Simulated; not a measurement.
# Monolayer H-WS2: surface electronic structure, part 3 of 4

How far below the vacuum do the levels of monolayer H-WS2 lie, and where along the normal do they sit?

What experiments report for this system:
- Spin–orbit splitting, valence band splitting at K: 0.42 eV (k-resolved PEEM (microARPES), EDC fits; transferred single layer on hBN flake, annealed in UHV). “Imaging microscopic electronic contrasts at the interface of single-layer WS2 with oxide and boron nitride substrates”, 2019, arxiv:1903.10400.
- Band energy, valence band maximum at K above the local valence band maximum at Gamma: 0.2 eV (k-resolved PEEM (microARPES), EDC fits; transferred single layer; same offset found on SiO2, TiO2 and hBN; one value quoted for all three substrates (hBN, SiO2, TiO2); bands strongly broadened on the oxides). “Imaging microscopic electronic contrasts at the interface of single-layer WS2 with oxide and boron nitride substrates”, 2019, arxiv:1903.10400.
- Band energy, valence band maximum at K, binding energy below Fermi level: 1.59 eV (nanoARPES, EDC fit; CVD island on bilayer graphene/SiC, n-type; 300 K; Relative to Fermi level, so depends on substrate and doping; peak positions vary up to 70 meV on the same substrate). “Nanoscale mapping of quasiparticle band alignment”, 2019, pmc:6650412.

DFT, r2SCAN, plane-wave PAW, default files, scalar-relativistic (the session's first sound run).

So far, gap on the k-mesh (eV): step 2 (the crystal that the slab is cut from) 1.43; step 3 (relaxation) 1.87.

## (4) Bands by layer (continued)

The intensity has structure finer than the step of the table below, so its rows give means over 2 eV, whole bins alone (the curve runs from -17.3 to 1.41 eV). Peaks (eV: height): S K-beta -2.1: 99.9; S K-beta, E along x -3.6: 95.3; S K-beta, E along y -3.6: 95.3; S K-beta, E along z -4.6: 101, -2.0: 135; S L2,3 -13.3: 99.7.

Shapes are the site's partial DOS without matrix elements, which overweights lines from ligand s bands. Table of intensity by emission energy less the core level's binding energy, zero at the valence-band maximum; means over each step; values in % of the unpolarised maximum:

```csv
emission energy less the core level's binding energy (eV),S K-beta,"S K-beta, E along x","S K-beta, E along y","S K-beta, E along z","S L2,3",W L-beta5
-16,0.830,0.698,0.698,1.09,5.67,12.2
-14,2.60,2.22,2.22,3.36,53.6,19.5
-12,1.59,1.47,1.47,1.83,19.0,22.7
-10,1.90,1.95,1.95,1.81,1.17,26.1
-8,7.02,7.70,7.70,5.67,0.591,41.9
-6,50.2,54.8,54.8,41.2,3.30,71.9
-4,79.0,79.5,79.5,78.0,5.52,95.5
-2,81.3,70.7,70.7,102,2.51,96.3
0,18.5,15.0,15.0,25.6,0.692,71.6
```

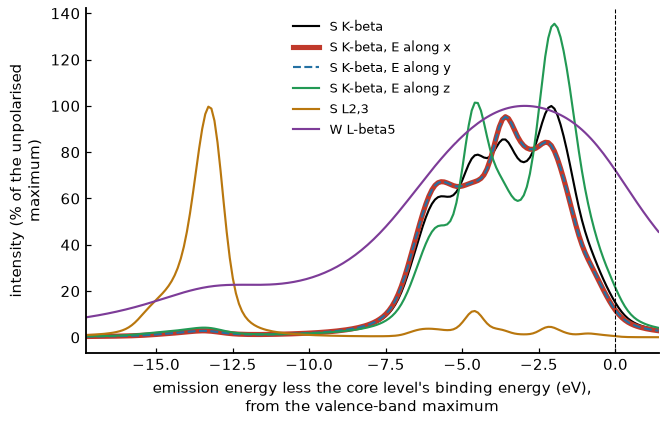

Intensity against emission energy less the core level's binding energy.

Window up to 6.6 eV. Shell moments, by row:

| element | shell | occupied states an atom | centre of occupied part (eV) | rms width of occupied part (eV) | centre up to the window's top (eV) | rms width up to the window's top (eV) |
| --- | --- | --- | --- | --- | --- | --- |
| S | 3s | 1.766 | -12.35 | 3.213 | -11.18 | 5.279 |
| S | 3p | 4.307 | -3.668 | 2.048 | -1.899 | 3.649 |
| W | 6s | 0.5995 | -9.935 | 4.873 | -4.759 | 8.253 |
| W | 6p* | 0.3296 | -4.204 | 3.535 | 3.149 | 4.445 |
| W | 5d | 4.918 | -3.961 | 3.434 | -0.3618 | 4.507 |

Broadened DOS, unweighted empty DOS against E, zero at the valence-band maximum; read off at these points:

```csv
E (eV),"broadened DOS, unweighted empty DOS (states/eV/cell)"
1.00,2.9e-4
1.50,0.0319
2.00,0.683
2.50,2.81
2.86,3.81
3.00,3.75
3.50,2.80
4.00,2.03
4.50,1.49
5.00,1.56
5.50,0.952
```

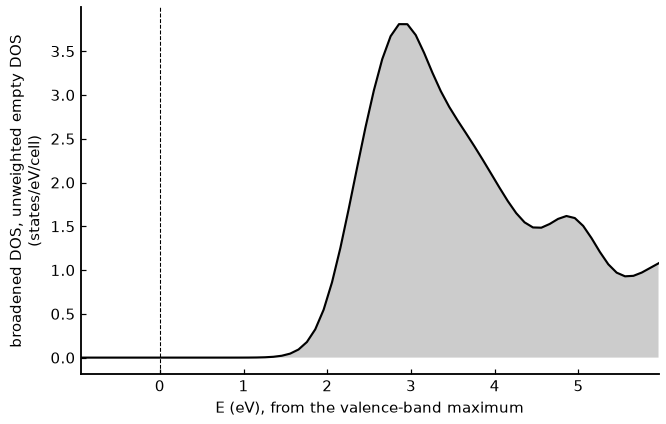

Broadened DOS, unweighted empty DOS against E.

The spectra weight each projected shell by its atomic cross section (Dirac–Hartree–Slater) and angular factor, for linear light with the analyser at 54.7° from the polarisation. Broadening, on top of any smearing of the DOS itself: a Gaussian of 0.6 eV and a Lorentzian of 0.05 eV plus 0.03 times the binding energy (full widths), Fermi edge at 300 K. Each atom is damped by exp[−depth/(λ cos θ)], θ = 45° from the normal, λ from the universal curve. Curves are cut 10 eV under the photon energy, above any shell that the free atom's threshold puts out of reach, or at the lower edge of the window: 17.3 eV at 100 eV, 17.3 eV at 1486.7 eV and 17.3 eV at 9251.7 eV. A star in tables and legends marks shells that hold the states left over by the projection (1.3 % of the filled ones), a stand-in for orbitals that the files don't project on. Dipole terms alone, which is rough above 3 keV; no background, satellites or final-state effects.

How the area divides among the shells (%):

```
shell  100 eV  1486.7 eV  9251.7 eV
 S 3s    22.1       26.7       33.2
 S 3p    59.4       17.0        4.0
 W 6s     0.3        1.1        5.2
 W 5d    18.1       55.0       56.8
```

Regions along c: top from 10.2 to 14.6 Å, middle from 8.3 to 9.8 Å.

States with weight above 0.08 nearest the zero at K of the zone, within the window kept, -6.8 to 4.6 eV (levels that the program groups as degenerate share a row):

| E (eV) | weight, total | weight, top | weight, middle |
| --- | --- | --- | --- |
| -6.04 | 1.00 | 0.24 | 0.28 |
| -5.62 | 1.00 | 0.31 | 0.14 |
| -4.71 | 1.00 | 0.27 | 0.27 |
| -4.11 | 1.00 | 0.27 | 0.39 |
| -3.42 | 1.00 | 0.39 | 0.07 |
| -2.51 | 1.00 | 0.30 | 0.27 |
| -0.04 | 1.00 | 0.10 | 0.73 |
| 1.87 | 1.00 | 0.04 | 0.76 |
| 3.60 | 1.00 | 0.26 | 0.42 |
| 4.29 | 1.00 | 0.12 | 0.67 |

States with weight above 0.08 nearest the zero at Γ of the zone, within the window kept, -6.8 to 4.6 eV (levels that the program groups as degenerate share a row):

```
E (eV)  weight, total  weight, top  weight, middle
 -6.63           1.00         0.23            0.47
 -3.10           2.00         0.25            1.19
 -2.22           1.00         0.32            0.16
 -1.81           2.00         0.41            0.73
  0.00           1.00         0.20            0.38
  3.06           2.00         0.48            0.74
  3.22           2.00         0.59            0.70
```

States with weight above 0.08 nearest the zero at M of the zone, within the window kept, -6.8 to 4.6 eV (levels that the program groups as degenerate share a row):

```
E (eV)  weight, total  weight, top  weight, middle
 -6.78           1.00         0.28            0.24
 -5.37           1.00         0.34            0.14
 -4.65           1.00         0.24            0.42
 -3.66           1.00         0.22            0.34
 -2.25           1.00         0.32            0.21
 -1.45           1.00         0.33            0.16
 -0.99           1.00         0.16            0.52
  2.97           1.00         0.04            0.89
  3.44           1.00         0.08            0.72
  4.38           1.00         0.20            0.41
```

The largest force component on a free atom is 0.027 eV/Å, so the atoms are at rest for these settings too.

## (5) With spin–orbit coupling

This step: DFT, r2SCAN, plane-wave PAW, default files, with spin-orbit coupling.

Spin–orbit coupling splits and shifts levels of heavy atoms, so the bands are solved again with spinors.

The input, input.yaml:

```yaml
crystal:
  lattice:
    - [3.1829541698, 0.0, 0.0]
    - [-1.5914770849, 2.7565191702, 0.0]
    - [0.0, 0.0, 18.1191469069]
  atoms:
    - { symbol: S, position: [0.3333333331, 0.6666666669, 0.5859391334] }
    - { symbol: W, position: [-2.0e-10, 2.0e-10, 0.499995457] }
    - { symbol: S, position: [0.3333333331, 0.6666666669, 0.4140517806] }
kpoints:
  mp_grid: { grid: [12, 12, 1] }
  band_path:
    path:
      - [0.3333333333333, 0.3333333333333, 0.0]
      - [0.0, 0.0, 0.0]
      - [0.5, 0.0, 0.0]
      - [0.3333333333333, 0.3333333333333, 0.0]
    npoints: 20
scf:
  occupations: { method: fermi_dirac, width: 0.02 }
  n_extra_bands: 16
hamiltonian:
  xc: r2scan
  pseudopotentials: { kind: paw_fr }
output:
  forces: true
  write_potential: true
  volumetric_format: []
  fatbands: true
magnetization:
  noncollinear: true
  spin_orbit: true
```

Launch:

```sh
$ dft run input.yaml --threads 2 --pin off --max-ram 4096MiB --backend cpu --events-out ev --progress --plain --runs-dir out
```

Numbers of over 12 decimals in the logs are rounded to 6 here.

The program printed:

```text
[...]
non-collinear run that drives no moment, with spin-orbit: no starting moment large enough to seed its density (crystal.atoms[].spin), no starting occupations that ask for one, no magnetisation constraint and no magnetic field, so the semilocal B_xc is pinned to zero
Crystal: 3 atoms, lattice volume = 158.975 Å³
Basis set: ecut = 500 eV, 4057 PW (Γ), exchange–correlation on 96×96×540 points (64 copies of the dense FFT grid, shifted against one another)
Bands: 42, of which v1, the nominal top of the filled ones, is band 26 counted from 1 (25 counted from 0)
Symmetry: 12 space group operations + 12 with time reversal
[...]
k-points: 19 of 144 (time reversal used)
Projection manifold: j_resolved (fully-relativistic pseudo-atomic orbitals)
[...]
SCF iter   1: F=—  HF=-12186.830957 eV  |F-HF|=—  |Δ(HF+E_count)|=         —  Δρ=2.62e-2  dr2=1.11e0  dr2_τ=2.02e-2  dr2_m=0.00e0 (ungated)  ethr=3.10e-3  |M|=0.00e0 ∫|m|=0.00e0 μB  |m|>n=0.0e0 m-floor=0.0e0 τ_xc=0.0e0  β_m=0.30  ⟨swp⟩=12.2  Hψ=5720  notcnv=0  defer=51
[...]
SCF iter   9: F=-12186.765639 eV  HF=-12186.765639 eV  |F-HF|=1.60e-10  |Δ(HF+E_count)|=   1.65e-8  Δρ=7.67e-7  dr2=4.48e-10  dr2_τ=6.75e-11  dr2_m=0.00e0 (ungated)  ethr=1.78e-10  |M|=0.00e0 ∫|m|=0.00e0 μB  |m|>n=0.0e0 m-floor=0.0e0 τ_xc=0.0e0  ⟨swp⟩=9.8  Hψ=5196  notcnv=0
SCF 1 converged in 9 iterations: F = -12186.765639 eV  dr2 = 4.48e-10
[...]
SCF converged after 9 iterations
Magnetization: |M| = 0.0000 μB,  M = (+0.0000, +0.0000, +0.0000) μB
Absolute magnetization: 0.0000 μB (∫|m|)
  site 0: m = (+0.0000, +0.0000, +0.0000) μB, |m| = 0.0000 μB  (R = 0.99 Å)
  site 1: m = (+0.0000, +0.0000, +0.0000) μB, |m| = 0.0000 μB  (R = 0.99 Å)
  site 2: m = (+0.0000, +0.0000, +0.0000) μB, |m| = 0.0000 μB  (R = 0.99 Å)
Free energy (F): -12186.765639 eV
[...]
Internal energy: -12186.765639 eV  (E = F + TS)
E sigma→0 (E₀):  -12186.765639 eV
Fermi energy:    0.754151 eV
[...]
--- Forces (eV/Å), atoms counted from 1 ---
  atom   1  S      0.00000000    -0.00000000     0.02157864
  atom   2  W      0.00000000     0.00000000     0.00000000
  atom   3  S      0.00000000    -0.00000000    -0.02157864
  max |Σ_I F_I| component: 2.31e-18 eV/Å
--- Band table (eV; the first three rows and the last of 19) ---
  k-point 0: bands = [... 22 lower, -1.9594, -1.9594, -0.2326, -0.2326, 2.7201, 2.7201, 2.7522, 2.7522, ... 12 higher]
  k-point 1: bands = [... 22 lower, -1.8080, -1.8080, -0.3050, -0.3050, 2.5713, 2.5713, 2.7676, 2.7676, ... 12 higher]
  k-point 2: bands = [... 22 lower, -1.7761, -1.7761, -0.6022, -0.6022, 2.2375, 2.2375, 2.6636, 2.6636, ... 12 higher]
  k-point 18: bands = [... 22 lower, -2.8087, -2.7390, -0.5124, -0.0682, 1.5812, 1.6076, 3.3157, 3.3301, ... 12 higher]
```

Run time: 2.7 min. Hardware: 2 threads of Arm Neoverse V1, shared host; peak memory 1.1 GiB; 5.5 min of CPU time.

This step gave:

| Quantity | Value |
| --- | --- |
| free energy | -12186.7656 eV |
| Fermi energy | 0.7542 eV |
| gap on the k-mesh | 1.649 eV |
| gap on the path | 1.649 eV |
| least direct gap on the path | 1.649 eV |
| valence top on path | 0 eV |
| ionisation potential, upper face | 5.715 eV |
| upper vacuum level less the lowest empty level (Kohn–Sham affinity) | 4.066 eV |
| ionisation potential, lower face | 5.715 eV |

The electronic bands at the labelled points (eV, zero at the valence-band maximum; v1 is the highest filled band, c1 the lowest empty one):

```csv
point,v4,v3,v2,v1,c1,c2,c3,c4
K,-2.74,-2.67,-0.44,0.00,1.65,1.68,3.38,3.40
Γ,-1.89,-1.89,-0.16,-0.16,2.79,2.79,2.82,2.82
M,-1.69,-1.69,-1.14,-1.14,2.69,2.69,3.29,3.29
K,-2.74,-2.67,-0.44,0.00,1.65,1.68,3.38,3.40
```

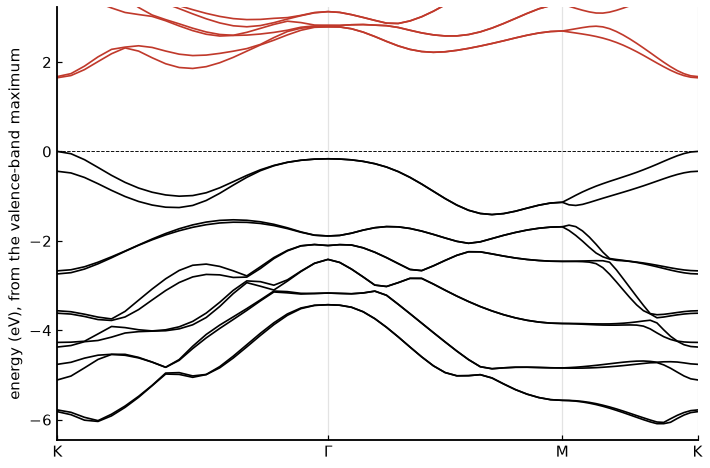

Electronic bands along the path; lines of filled and empty bands in two colours.

The two runs compared:

| quantity | this run | base run | difference |
| --- | --- | --- | --- |
| ionisation potential, upper face (eV) | 5.715 | 5.9058 | -0.191 |
| upper vacuum level less the lowest empty level (Kohn–Sham affinity) (eV) | 4.0656 | 4.0359 | 0.0297 |
| gap on the k-mesh (eV) | 1.6495 | 1.8699 | -0.220 |

One result that differs is the gap on the k-mesh, 1.65 eV against 1.87 eV.

## (6) Core holes

This step: DFT, r2SCAN, plane-wave PAW, default files, scalar-relativistic.

System of this step: WS2. The cell holds 12 atoms: 8 S and 4 W. Its edges and angles: a = 6.366 Å, b = 6.366 Å, c = 18.119 Å, α = 90.0°, β = 90.0°, γ = 120.0°. It derives from WS2. How the cell was made: sheets cut from a layered crystal; 1 sheet. Regions: L1, 4 atoms (4 S); L2, 4 atoms (4 W); L3, 4 atoms (4 S). Vacuum lies along c.

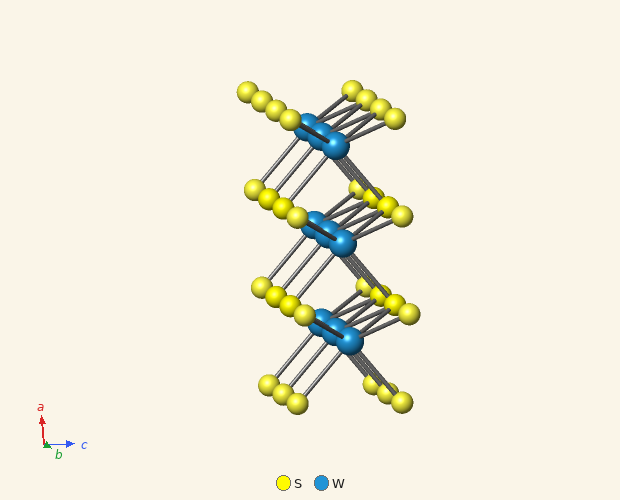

The cell of this step (sulfur yellow, tungsten blue). Some periodic images of atoms are drawn too.

One site of each element is chosen, so the run gives levels and no shifts between sites. Each chosen atom gets a core hole in a self-consistent pass of its own, in a cell repeated 2×2×1 to part the hole from its images.

The input, input.yaml:

```yaml
crystal:
  lattice:
    - [6.3659083397, 0.0, 0.0]
    - [-3.1829541698, 5.5130383403, 0.0]
    - [0.0, 0.0, 18.1191469069]
  atoms:
    - { symbol: S, position: [0.1666666666, 0.3333333334, 0.5859391334] }
    - { symbol: S, position: [0.1666666666, 0.8333333334, 0.5859391334] }
    - { symbol: S, position: [0.6666666666, 0.3333333334, 0.5859391334] }
    - { symbol: S, position: [0.6666666666, 0.8333333334, 0.5859391334] }
    - { symbol: W, position: [-1.0e-10, 1.0e-10, 0.499995457] }
    - { symbol: W, position: [-1.0e-10, 0.5000000001, 0.499995457] }
    - { symbol: W, position: [0.4999999999, 1.0e-10, 0.499995457] }
    - { symbol: W, position: [0.4999999999, 0.5000000001, 0.499995457] }
    - { symbol: S, position: [0.1666666666, 0.3333333334, 0.4140517806] }
    - { symbol: S, position: [0.1666666666, 0.8333333334, 0.4140517806] }
    - { symbol: S, position: [0.6666666666, 0.3333333334, 0.4140517806] }
    - { symbol: S, position: [0.6666666666, 0.8333333334, 0.4140517806] }
kpoints:
  mp_grid: { grid: [6, 6, 1] }
scf:
  occupations: { method: fermi_dirac, width: 0.02 }
  n_extra_bands: 8
hamiltonian:
  xc: r2scan
  pseudopotentials: { kind: paw }
output:
  forces: true
  write_potential: true
  volumetric_format: []
  core_levels:
    shells: { W: "4f", S: "2p" }
    counted_from: conduction_bottom
    add_spin: false
```

The program printed:

```text
[...]
Crystal: 12 atoms, lattice volume = 635.900 Å³
Basis set: ecut = 500 eV, 16189 PW (Γ), exchange–correlation on 192×192×540 points (64 copies of the dense FFT grid, shifted against one another)
Bands: 60, of which v1, the nominal top of the filled ones, is band 52 counted from 1 (51 counted from 0)
Symmetry: 48 space group operations
[...]
k-points: 7 of 36 (time reversal used)
[...]
SCF iter   1: F=—  HF=-48846.168682 eV  |F-HF|=—  |Δ(HF+E_count)|=         —  Δρ=4.81e-3  dr2=1.47e-1  dr2_τ=3.42e-1  ethr=1.77e-3  ⟨swp⟩=8.9  Hψ=1990  notcnv=0
[...]
SCF iter   7: F=-48846.454726 eV  HF=-48846.454726 eV  |F-HF|=1.22e-7  |Δ(HF+E_count)|=   9.50e-6  Δρ=3.26e-6  dr2=9.69e-8  dr2_τ=3.18e-9  ethr=9.62e-11  ⟨swp⟩=18.0  Hψ=4519  notcnv=0
SCF 1 converged in 7 iterations: F = -48846.454726 eV  dr2 = 9.69e-8
[...]
── core hole 1/2: 2p of S 0 ──
── 2p of S 0: 165.397 eV over the cell without the hole, in 10 iterations ──
── core hole 2/2: 4f of W 4 ──
── 4f of W 4: 34.572 eV over the cell without the hole, in 10 iterations ──
SCF converged after 7 iterations
Free energy (F): -48846.454726 eV
[...]
Internal energy: -48846.454726 eV  (E = F + TS)
E sigma→0 (E₀):  -48846.454726 eV
Fermi energy:    0.672132 eV
[...]
--- Forces (eV/Å), atoms counted from 1 ---
  atom   1  S     -0.00000000    -0.00000000     0.02668712
  atom   2  S     -0.00000000    -0.00000000     0.02668712
  atom   3  S      0.00000000    -0.00000000     0.02668712
  atom   4  S      0.00000000    -0.00000000     0.02668712
  atom   5  W     -0.00000000     0.00000000     0.00000000
  atom   6  W     -0.00000000     0.00000000    -0.00000000
  atom   7  W     -0.00000000     0.00000000     0.00000000
  atom   8  W     -0.00000000     0.00000000     0.00000000
  atom   9  S      0.00000000    -0.00000000    -0.02668712
  atom  10  S     -0.00000000    -0.00000000    -0.02668712
  atom  11  S      0.00000000    -0.00000000    -0.02668712
  atom  12  S     -0.00000000    -0.00000000    -0.02668712
  max |Σ_I F_I| component: 1.56e-16 eV/Å
--- Band table (eV; the first three rows and the last of 7) ---
  k-point 0: bands = [... 48 lower, -1.2480, -1.2480, -1.2480, -0.2595, 2.7111, 2.7111, 2.7111, 2.7981, ... 4 higher]
  k-point 1: bands = [... 48 lower, -1.4116, -1.0481, -1.0481, -0.3287, 2.6035, 2.6299, 2.6299, 2.6988, ... 4 higher]
  k-point 2: bands = [... 48 lower, -1.5090, -0.9452, -0.9452, -0.6214, 2.3093, 2.4142, 2.4142, 2.4394, ... 4 higher]
  k-point 6: bands = [... 48 lower, -1.1795, -1.1795, -1.1795, -0.3016, 1.6104, 1.9460, 1.9460, 1.9460, ... 4 higher]
--- Core levels from the conduction bottom, as differences alone (as output.core_levels.counted_from types it; a hole's nearest image at 6.4 Å) ---
  the holes have no spin, as output.core_levels.add_spin types it
  atom         alike  shell      binding/eV   shift/eV difference/eV images/eV   SCF
  S 0              8     2p               –     +0.000       165.397         –    10
  W 4              4     4f               –     +0.000        34.572         –    10
  the dataset of S with a 2p hole: scattering error 0.001 eV (0.001 eV in the local channel); free atom: scalar-relativistic, large and small components
  the two lines of S's 2p: 2p1/2 +0.804 eV and 2p3/2 -0.402 eV off its levels, 1 : 2 in strength
  the dataset of W with a 4f hole: scattering error 0.074 eV; outside its bounds: its channels together can move a line by 0.076 eV; free atom: scalar-relativistic, large and small components
  the two lines of W's 4f: 4f5/2 +1.218 eV and 4f7/2 -0.914 eV off its levels, 3 : 4 in strength
```

The job ended after 2.2 min (2 threads; peak memory 1.9 GiB; 4.4 min of CPU time).

Numbers from this step:

```
free energy                                                         : -48846.4547 eV
Fermi energy                                                        : 0.6721 eV
symmetry operations                                                 : 48
gap on the k-mesh                                                   : 1.870 eV
ionisation potential, upper face                                    : 5.906 eV
upper vacuum level less the lowest empty level (Kohn–Sham affinity) : 4.036 eV
ionisation potential, lower face                                    : 5.906 eV
```

Levels are total-energy differences with one electron taken from the core. The electron stays in the lowest empty state, so these are excitation energies, not binding energies. The hole's nearest image is 6.4 Å away, and the holes carry no spin, so absolute levels are rough.

```
atom   region  shell  level (eV)  shift (eV)     j lines (eV)                 doubts
  S1  layer 1     2p      165.40           -  166.20 / 164.99                      -
  W5  layer 2     4f       34.57           -    35.79 / 33.66  dataset error 0.07 eV
```

Levels of p, d and f shells are means over their two j lines, weighted by degeneracy; the splitting comes from the atom's own solve. 

(Part 3 of 4 ends here.)

[Logs are printed without paths, hosts, clocks, repeated set-up lines and the standing remarks that a program may print on its own settings, such as how far it seeks lower states.]

[Hosts, paths, dates, database ids (printed as entryN), source tags and the programs' standing remarks are cut or masked in the printed files.]

[Maps of the electrostatic potential energy from the program leave out the sawtooth potential of an applied field or a dipole correction, so their vacuum need not be flat; work functions include it.]
